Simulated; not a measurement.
# BH₂− (triplet): correlated methods under varied settings at a displaced geometry (v2)

Aim: run BH₂− (triplet) at one geometry under a spread of methods and options, and see what each costs and gives.

Computed with an electronic-structure code, Gaussian basis. Level: the settings change from run to run.

27 further runs of the same task are left out: 2 for a known fault of the program, 9 that didn't finish, 16 set aside as unsound or not needed.

## 1. The system

The geometry is a PBE0/def2-TZVPD stationary point (not a proven minimum) with its atoms shifted at random (size 0.100 Å).

3 atoms, charge -1, spin multiplicity 3.

Atoms are counted from 1 here; the program's logs count them from 0.

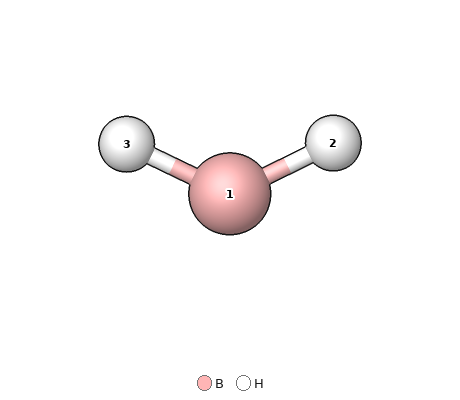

The structure; boron pink, hydrogen white; atoms are numbered from 1 in the order of the file.

Geometry (Å):

```xyz
3
charge -1, multiplicity 3
B     0.0199   -0.0807   -0.0012
H    -0.1450    0.4488   -1.0807
H    -0.0684    0.4164    1.0933
```

## 2. BCCD on ROHF/def2-SVPD

File in.yaml:

```yaml
crystal:
  periodic: [false, false, false]
  atoms:
    - {symbol: B, position_ang: [0.019891, -0.080662, -0.001179]}
    - {symbol: H, position_ang: [-0.144983, 0.448796, -1.080659]}
    - {symbol: H, position_ang: [-0.068363, 0.416372, 1.093307]}
basis:
  gaussian: {orbitals: def2-SVPD, point_charges: [{charge: -0.50, position_ang: [2.793, -0.268, -0.602]}]}
total_charge: -1
magnetization: {spin_polarized: false, initial_magnetization: 2}
correlation: {method: bccd, electrons: outside_noble_gas}
```

Started as:

```bash
$ dft run in.yaml --threads 1 --pin off --events-out ev --progress --plain --max-ram 2393MiB
```

Log, shortened:

```text
Functional definition: HF
  name "HF"
  cite "Fock, Z. Phys. 61, 126 (1930) doi:10.1007/BF01340294"
  parent pbe
[...]
359 factors; integrals over basis functions are off by at most 8.3e-4 eV
[...]
mean field -697.04708310 eV, -25.6160078283 hartree, gradient 9.8e-6 eV, S^2 2.000000; 6 other end points of the search recorded, 0 dependent functions left out
[...]
determinant -697.04708310 eV, -25.6160078283 hartree, with singles and doubles -700.02563133 eV, -25.7254674569 hartree
determinant -695.90793220 eV, -25.5741448052 hartree, with singles and doubles -698.58232528 eV, -25.6724269378 hartree
determinant -694.29995051 eV, -25.5150525678 hartree, with singles and doubles -697.20710363 eV, -25.6218884745 hartree
1 core orbitals not correlated: weight in the atoms' cores, before any rotation towards them, 1.000 or more for the frozen orbitals, at most 0.000 for the correlated occupied ones
reference -697.04708310 eV, -25.6160078283 hartree; 4, 2 occupied and 31, 33 virtual orbitals, 359 factors
second order -2.36641403 eV of doubles, -0.04568092 eV of singles
cycle   1  -2.96636659 eV  change   -1.2e-1 eV  update   1.9e-2
[...]
cycle   9  -2.97159323 eV  change   -5.9e-8 eV  update   7.4e-6
Total energy: -700.01867633 eV, -25.7252118653 hartree
```

Wall time 0.81 s (1 thread of Intel Xeon at 2.60GHz, shared host).

From the report: correlation -2.9716 eV; largest double amplitude 0.03.

## 3. CCSDT(Q)/B/6-31++G**

File in.yaml:

```yaml
crystal:
  periodic: [false, false, false]
  atoms:
    - {symbol: B, position_ang: [0.019891, -0.080662, -0.001179]}
    - {symbol: H, position_ang: [-0.144983, 0.448796, -1.080659]}
    - {symbol: H, position_ang: [-0.068363, 0.416372, 1.093307]}
basis:
  gaussian: {orbitals: "6-31++G**"}
total_charge: -1
magnetization: {spin_polarized: true, initial_magnetization: 2}
hamiltonian: {xc: {name: B3LYP}}
correlation: {method: ccsdt_q_b, electrons: all}
```

Same command.

Log, shortened:

```text
Functional definition: B3LYP
  name "B3LYP"
  cite "Stephens, Devlin, Chabalowski & Frisch, J. Phys. Chem. 98, 11623 (1994) doi:10.1021/j100096a001"
  cite "Becke, Phys. Rev. A 38, 3098 (1988) doi:10.1103/PhysRevA.38.3098"
  cite "Lee, Yang & Parr, Phys. Rev. B 37, 785 (1988) doi:10.1103/PhysRevB.37.785"
  cite "Vosko, Wilk & Nusair, Can. J. Phys. 58, 1200 (1980) doi:10.1139/p80-159"
[...]
495 factors; integrals over basis functions are off by at most 1.9e-7 eV
[...]
mean field -706.14125479 eV, -25.9502124740 hartree, gradient 7.1e-7 eV, S^2 2.003103; 0 other end points of the search recorded, 0 dependent functions left out
reference -700.19909424 eV, -25.7318421012 hartree; 5, 3 occupied and 26, 28 virtual orbitals, 495 factors
second order -2.44525501 eV of doubles, -0.11807939 eV of singles
cycle   1  -2.85784487 eV  change   -3.0e-1 eV  update   4.8e-2
[...]
cycle  14  -3.04923191 eV  change    2.2e-7 eV  update   6.8e-7
perturbative correction -0.00225552 eV, -0.0000828887 hartree
Total energy: -703.25058166 eV, -25.8439821958 hartree
```

It took 7 s on 1 thread of Intel Xeon at 2.60GHz, shared host.

From the report: ⟨S²⟩ of the determinant 2.003 (pure triplet: 2.00); correlation -3.0515 eV; T1 0.014; largest double amplitude 0.07. The orbitals are Kohn-Sham ones, so correlation energy and T1 don't compare with those on Hartree-Fock orbitals.

## 4. CCSD(T) on UHF/def2-SVP

in.yaml, as its differences from that of step 3:

```diff
@@ -7,6 +7,6 @@
 basis:
-  gaussian: {orbitals: "6-31++G**"}
+  gaussian: {orbitals: def2-SVP}
 total_charge: -1
 magnetization: {spin_polarized: true, initial_magnetization: 2}
-hamiltonian: {xc: {name: B3LYP}}
-correlation: {method: ccsdt_q_b, electrons: all}
+correlation: {method: ccsd_t, electrons: valence, diis_vectors: 2}
+scf: {omitted_lower_state_checks: [cluster_reference]}
```

Same command.

Log, shortened:

```text
Functional definition: HF
  name "HF"
  cite "Fock, Z. Phys. 61, 126 (1930) doi:10.1007/BF01340294"
  parent pbe
[...]
250 factors; integrals over basis functions are off by at most 9.4e-4 eV
[...]
mean field -699.44529845 eV, -25.7041406170 hartree, gradient 2.2e-6 eV, S^2 2.012240; 0 other end points of the search recorded, 0 dependent functions left out
1 core orbitals not correlated: weight in the atoms' cores, before any rotation towards them, 1.000 or more for the frozen orbitals, at most 0.000 for the correlated occupied ones
reference -699.44529845 eV, -25.7041406170 hartree; 4, 2 occupied and 19, 21 virtual orbitals, 250 factors
second order -2.13632454 eV of doubles, -0.00000000 eV of singles
cycle   1  -2.52208936 eV  change   -3.9e-1 eV  update   4.2e-2
[...]
cycle  10  -2.65275263 eV  change   -3.0e-6 eV  update   3.8e-6
perturbative correction -0.04498769 eV, -0.0016532673 hartree
Total energy: -702.14303877 eV, -25.8032807453 hartree
Checks for a lower state left out: cluster_reference
```

Run time: 0.27 s. Hardware: 1 thread of Intel Xeon at 2.60GHz, shared host.

From the report: ⟨S²⟩ of the determinant 2.012 (pure triplet: 2.00); correlation -2.6977 eV; T1 0.010; largest double amplitude 0.04.

## 5. CCSDT on UHF/aug-cc-pVDZ

File in.yaml:

```yaml
crystal:
  periodic: [false, false, false]
  atoms:
    - {symbol: B, position_ang: [0.019891, -0.080662, -0.001179]}
    - {symbol: H, position_ang: [-0.144983, 0.448796, -1.080659]}
    - {symbol: H, position_ang: [-0.068363, 0.416372, 1.093307]}
basis:
  gaussian: {orbitals: aug-cc-pVDZ}
total_charge: -1
magnetization: {spin_polarized: true, initial_magnetization: 2}
correlation: {method: ccsdt, electrons: outside_noble_gas}
```

Launched as before.

Log, shortened:

```text
Functional definition: HF
  name "HF"
  cite "Fock, Z. Phys. 61, 126 (1930) doi:10.1007/BF01340294"
  parent pbe
[...]
659 factors; integrals over basis functions are off by at most 1.2e-7 eV
[...]
mean field -700.38636191 eV, -25.7387240612 hartree, gradient 3.9e-6 eV, S^2 2.008944; 18 other end points of the search recorded, 0 dependent functions left out
determinant -700.38636191 eV, -25.7387240612 hartree, with singles and doubles -703.35465727 eV, -25.8478069037 hartree
determinant -699.51110769 eV, -25.7065590621 hartree, with singles and doubles -702.08324086 eV, -25.8010832124 hartree
determinant -699.31744817 eV, -25.6994422058 hartree, with singles and doubles -701.81601925 eV, -25.7912629994 hartree
determinant -699.03061307 eV, -25.6889012102 hartree, with singles and doubles -701.53518431 eV, -25.7809425057 hartree
[...]
determinant -699.51110769 eV, -25.7065590621 hartree, with singles and doubles -702.08037856 eV, -25.8009780250 hartree
determinant -699.31744817 eV, -25.6994422058 hartree, with singles and doubles -701.80943047 eV, -25.7910208664 hartree
determinant -699.03061307 eV, -25.6889012102 hartree, with singles and doubles -701.52701236 eV, -25.7806421922 hartree
determinant -698.15811525 eV, -25.6568375068 hartree, with singles and doubles -700.94283710 eV, -25.7591741474 hartree
1 core orbitals not correlated: weight in the atoms' cores, before any rotation towards them, 1.000 or more for the frozen orbitals, at most 0.000 for the correlated occupied ones
reference -700.38636191 eV, -25.7387240612 hartree; 4, 2 occupied and 36, 38 virtual orbitals, 659 factors
second order -2.39293003 eV of doubles, -0.00000000 eV of singles
cycle   1  -2.81292828 eV  change   -4.2e-1 eV  update   5.5e-2
[...]
cycle  17  -3.06019042 eV  change    1.4e-7 eV  update   2.6e-7
Total energy: -703.44655233 eV, -25.8511839850 hartree
```

Run time: 7.5 s. Hardware: 1 thread of Intel Xeon at 2.60GHz, shared host.

From the report: ⟨S²⟩ of the determinant 2.009 (pure triplet: 2.00); correlation -3.0602 eV; T1 0.018; largest double amplitude 0.05.

## 6. BCCD on UHF/6-31++G**

in.yaml, as its differences from that of step 5:

```diff
@@ -7,5 +7,7 @@
 basis:
-  gaussian: {orbitals: aug-cc-pVDZ}
+  gaussian: {orbitals: "6-31++G**"}
 total_charge: -1
 magnetization: {spin_polarized: true, initial_magnetization: 2}
-correlation: {method: ccsdt, electrons: outside_noble_gas}
+correlation: {method: bccd, electrons: valence}
+scf: {lower_state_search: full}
+output: {forces: true}
```

The command is unchanged.

Log, shortened:

```text
Functional definition: HF
  name "HF"
  cite "Fock, Z. Phys. 61, 126 (1930) doi:10.1007/BF01340294"
  parent pbe
[...]
281 factors; integrals over basis functions are off by at most 1.2e-3 eV
[...]
mean field -700.35835042 eV, -25.7376946580 hartree, gradient 6.4e-6 eV, S^2 2.008967; 4 other end points of the search recorded, 0 dependent functions left out
determinant -700.35835042 eV, -25.7376946580 hartree, with singles and doubles -703.04319411 eV, -25.8363608438 hartree
determinant -698.70251425 eV, -25.6768438011 hartree, with singles and doubles -701.18267152 eV, -25.7679878998 hartree
determinant -698.47593526 eV, -25.6685171770 hartree, with singles and doubles -700.86946511 eV, -25.7564777763 hartree
1 core orbitals not correlated: weight in the atoms' cores, before any rotation towards them, 1.000 or more for the frozen orbitals, at most 0.000 for the correlated occupied ones
reference -700.35835042 eV, -25.7376946580 hartree; 4, 2 occupied and 26, 28 virtual orbitals, 281 factors
second order -2.20192392 eV of doubles, -0.00000000 eV of singles
cycle   1  -2.68208922 eV  change    2.8e-3 eV  update   2.6e-3
[...]
cycle   9  -2.68093958 eV  change    6.5e-7 eV  update   7.4e-7
[...]
Total energy: -703.03929000 eV, -25.8362173703 hartree
Atom 0 at     0.019891    -0.080662    -0.001179 Å, force    -0.050498     0.184124    -0.158719 eV/Å
Atom 1 at    -0.144983     0.448796    -1.080659 Å, force     0.040261    -0.132537     0.238169 eV/Å
Atom 2 at    -0.068363     0.416372     1.093307 Å, force     0.010237    -0.051586    -0.079451 eV/Å
Dipole moment:    -0.069114     0.280854     0.008632 e Å
```

Run time: 1.3 s. Hardware: 1 thread of Intel Xeon at 2.60GHz, shared host.

From the report: ⟨S²⟩ of the determinant 2.009 (pure triplet: 2.00); correlation -2.6809 eV; largest double amplitude 0.06.

## 7. NEVPT2(4,3)/cc-pVDZ

File in.yaml:

```yaml
crystal:
  periodic: [false, false, false]
  atoms:
    - {symbol: B, position_ang: [0.019891, -0.080662, -0.001179]}
    - {symbol: H, position_ang: [-0.144983, 0.448796, -1.080659]}
    - {symbol: H, position_ang: [-0.068363, 0.416372, 1.093307]}
basis:
  gaussian: {orbitals: cc-pVDZ}
total_charge: -1
magnetization: {spin_polarized: false, initial_magnetization: 2}
correlation: {method: sc_nevpt2, electrons: all, active_space: {window: {electrons: 4, orbitals: 3}}}
```

Same command.

Log:

```text
Functional definition: HF
  name "HF"
  cite "Fock, Z. Phys. 61, 126 (1930) doi:10.1007/BF01340294"
  parent pbe
  exchange = exact_x
  correlation = 0
219 factors; integrals over basis functions are off by at most 1.2e-3 eV
mean field evaluation 1: about -698.6739 eV, gradient 1.1e1 eV
mean field evaluation 2: about -698.6744 eV, gradient 1.1e1 eV
mean field evaluation 4: about -699.8696 eV, gradient 9.5e-1 eV
mean field evaluation 8: about -699.8829 eV, gradient 8.6e-4 eV
mean field -699.88285659 eV, -25.7202205821 hartree, gradient 1.6e-6 eV, S^2 2.000000; 0 other end points of the search recorded, 0 dependent functions left out
reference -699.88285659 eV, -25.7202205821 hartree; 5, 3 occupied and 19, 21 virtual orbitals, 219 factors
state -699.88285659 eV, -25.7202205821 hartree
state -699.88285659 eV, -25.7202205821 hartree; corrected -702.07584128 eV, -25.8008112830 hartree
WARN: 1 active orbitals are nearly empty or full. The corrections depend on them more than the energy does, and are more stable in an active space without them
Total energy: -702.07584128 eV, -25.8008112830 hartree
```

Wall time 0.15 s (1 thread of Intel Xeon at 2.60GHz, shared host).

From the report: 4 determinants; active occupations 2.00, 1.00, 1.00. The report marks this result as in doubt.

## 8. BCCD(T) on ROHF/def2-TZVP

in.yaml, as its differences from that of step 7:

```diff
@@ -7,5 +7,5 @@
 basis:
-  gaussian: {orbitals: cc-pVDZ}
+  gaussian: {orbitals: def2-TZVP}
 total_charge: -1
 magnetization: {spin_polarized: false, initial_magnetization: 2}
-correlation: {method: sc_nevpt2, electrons: all, active_space: {window: {electrons: 4, orbitals: 3}}}
+correlation: {method: bccd_t, electrons: outside_noble_gas}
```

Launched as before.

Log, shortened:

```text
Functional definition: HF
  name "HF"
  cite "Fock, Z. Phys. 61, 126 (1930) doi:10.1007/BF01340294"
  parent pbe
[...]
294 factors; integrals over basis functions are off by at most 1.0e-3 eV
[...]
mean field -700.34595769 eV, -25.7372392336 hartree, gradient 2.0e-6 eV, S^2 2.000000; 1 other end points of the search recorded, 0 dependent functions left out
determinant -700.34595769 eV, -25.7372392336 hartree, with singles and doubles -703.60800924 eV, -25.8571174171 hartree
determinant -697.18778345 eV, -25.6211784711 hartree, with singles and doubles -700.19694949 eV, -25.7317632834 hartree
1 core orbitals not correlated: weight in the atoms' cores, before any rotation towards them, 1.000 or more for the frozen orbitals, at most 0.000 for the correlated occupied ones
reference -700.34595769 eV, -25.7372392336 hartree; 4, 2 occupied and 38, 40 virtual orbitals, 294 factors
second order -2.64481217 eV of doubles, -0.03975401 eV of singles
cycle   1  -3.21919687 eV  change   -2.1e-1 eV  update   1.6e-2
[...]
cycle   8  -3.22385173 eV  change   -3.6e-7 eV  update   5.6e-6
perturbative correction -0.09076085 eV, -0.0033353997 hartree
Total energy: -703.66057027 eV, -25.8590489993 hartree
```

It took 0.93 s on 1 thread of Intel Xeon at 2.60GHz, shared host.

From the report: correlation -3.3146 eV; largest double amplitude 0.04.

## 9. NEVPT2(2,10)/def2-SVP

in.yaml, as its differences from that of step 8:

```diff
@@ -7,5 +7,7 @@
 basis:
-  gaussian: {orbitals: def2-TZVP}
+  gaussian: {orbitals: def2-SVP}
 total_charge: -1
 magnetization: {spin_polarized: false, initial_magnetization: 2}
-correlation: {method: bccd_t, electrons: outside_noble_gas}
+correlation: {method: sc_nevpt2, electrons: outside_noble_gas, active_space: {window: {electrons: 2, orbitals: 10}, states: [{multiplicity: 3, weights: [1, 0.5]}], root: 1}}
+scf: {lower_state_search: off}
+output: {forces: true}
```

Same command.

Log, shortened:

```text
Functional definition: HF
  name "HF"
  cite "Fock, Z. Phys. 61, 126 (1930) doi:10.1007/BF01340294"
  parent pbe
[...]
416 factors; integrals over basis functions are off by at most 1.8e-7 eV
[...]
mean field -699.36423797 eV, -25.7011616993 hartree, gradient 2.7e-6 eV, S^2 2.000000; 0 other end points of the search recorded, 0 dependent functions left out
reference -699.36423797 eV, -25.7011616993 hartree; 5, 3 occupied and 19, 21 virtual orbitals, 416 factors
state -699.48796856 eV, -25.7057087147 hartree
state -693.48157360 eV, -25.4849777712 hartree
state -699.48796856 eV, -25.7057087147 hartree; corrected -701.50045059 eV, -25.7796660650 hartree
state -693.48157360 eV, -25.4849777712 hartree; corrected -695.55373366 eV, -25.5611282488 hartree
[...]
Total energy: -695.55373366 eV, -25.5611282488 hartree
Atom 0 at     0.019891    -0.080662    -0.001179 Å, force    -0.479088     1.996789     0.450942 eV/Å
Atom 1 at    -0.144983     0.448796    -1.080659 Å, force     0.078080    -0.840906    -4.108788 eV/Å
Atom 2 at    -0.068363     0.416372     1.093307 Å, force     0.401009    -1.155883     3.657846 eV/Å
Dipole moment:     0.066154    -0.261091     0.052291 e Å
Checks for a lower state left out: stability, starts, cluster_reference, orbital_swaps, neighbouring_geometries, increment
```

Wall time 1.3 s (1 thread of Intel Xeon at 2.60GHz, shared host).

From the report: 48 determinants; active occupations (of the averaged states) 0.99, 0.66, 0.33, 0.00, 0.00, 0.00, 0.00, 0.00, 0.00, 0.00.

## 10. CASSCF(4,7)/def2-SVP

File in.yaml:

```yaml
crystal:
  periodic: [false, false, false]
  atoms:
    - {symbol: B, position_ang: [0.019891, -0.080662, -0.001179]}
    - {symbol: H, position_ang: [-0.144983, 0.448796, -1.080659]}
    - {symbol: H, position_ang: [-0.068363, 0.416372, 1.093307]}
basis:
  gaussian: {orbitals: def2-SVP}
total_charge: -1
magnetization: {spin_polarized: false, initial_magnetization: 2}
correlation: {active_space: {window: {electrons: 4, orbitals: 7}}}
scf: {lower_state_search: full}
output: {forces: true}
```

Same command.

Log, shortened:

```text
Functional definition: HF
  name "HF"
  cite "Fock, Z. Phys. 61, 126 (1930) doi:10.1007/BF01340294"
  parent pbe
[...]
250 factors; integrals over basis functions are off by at most 9.4e-4 eV
[...]
mean field -699.36423477 eV, -25.7011615817 hartree, gradient 2.6e-6 eV, S^2 2.000000; 4 other end points of the search recorded, 0 dependent functions left out
reference -699.36423477 eV, -25.7011615817 hartree; 5, 3 occupied and 19, 21 virtual orbitals, 250 factors
state -700.24587447 eV, -25.7335612431 hartree
[...]
Total energy: -700.24587447 eV, -25.7335612431 hartree
Atom 0 at     0.019891    -0.080662    -0.001179 Å, force     0.128203    -0.535070    -0.126402 eV/Å
Atom 1 at    -0.144983     0.448796    -1.080659 Å, force    -0.065798     0.243184    -0.181163 eV/Å
Atom 2 at    -0.068363     0.416372     1.093307 Å, force    -0.062406     0.291886     0.307565 eV/Å
Dipole moment:    -0.045584     0.183809    -0.005486 e Å
```

Run time: 1.7 s. Hardware: 1 thread of Intel Xeon at 2.60GHz, shared host.

From the report: 441 determinants; active occupations 1.97, 1.00, 1.00, 0.02, 0.01, 0.00, 0.00.

## 11. The runs in one table

Where basis and cores are those of an earlier FCI/6-31++G** run (-703.1211 eV), and the state is the same kind, the miss against it is given. † marks a result that the program doubts.

| level | correlated | functions | energy (eV) | from FCI (meV) | time |
| --- | --- | --- | --- | --- | --- |
| BCCD on ROHF/def2-SVPD (beside a point charge) | outside noble gas | 36 | -700.0187 |  | 0.81 s |
| CCSDT(Q)/B/6-31++G** (on B3LYP orbitals) | all | 31 | -703.2506 |  | 7 s |
| CCSD(T) on UHF/def2-SVP | valence | 24 | -702.1430 |  | 0.27 s |
| CCSDT on UHF/aug-cc-pVDZ | outside noble gas | 41 | -703.4466 |  | 7.5 s |
| BCCD on UHF/6-31++G** | valence | 31 | -703.0393 | 81.8 | 1.3 s |
| NEVPT2(4,3)/cc-pVDZ † | all | 24 | -702.0758 |  | 0.15 s |
| BCCD(T) on ROHF/def2-TZVP | outside noble gas | 43 | -703.6606 |  | 0.93 s |
| NEVPT2(2,10)/def2-SVP (excited root 1 of an average) | outside noble gas | 24 | -695.5537 |  | 1.3 s |
| CASSCF(4,7)/def2-SVP |  | 24 | -700.2459 |  | 1.7 s |

## 12. Summary of results

| quantity | value |
| --- | --- |
| runs | 9 |
| quickest | NEVPT2(4,3)/cc-pVDZ †, 0.15 s |
| slowest | CCSDT on UHF/aug-cc-pVDZ, 7.5 s |

Total energies in different bases, with other cores or another treatment of relativity can't be set against each other. CCSDT on UHF/aug-cc-pVDZ took 50 times as long as NEVPT2(4,3)/cc-pVDZ †; the jobs differ in more than the method.
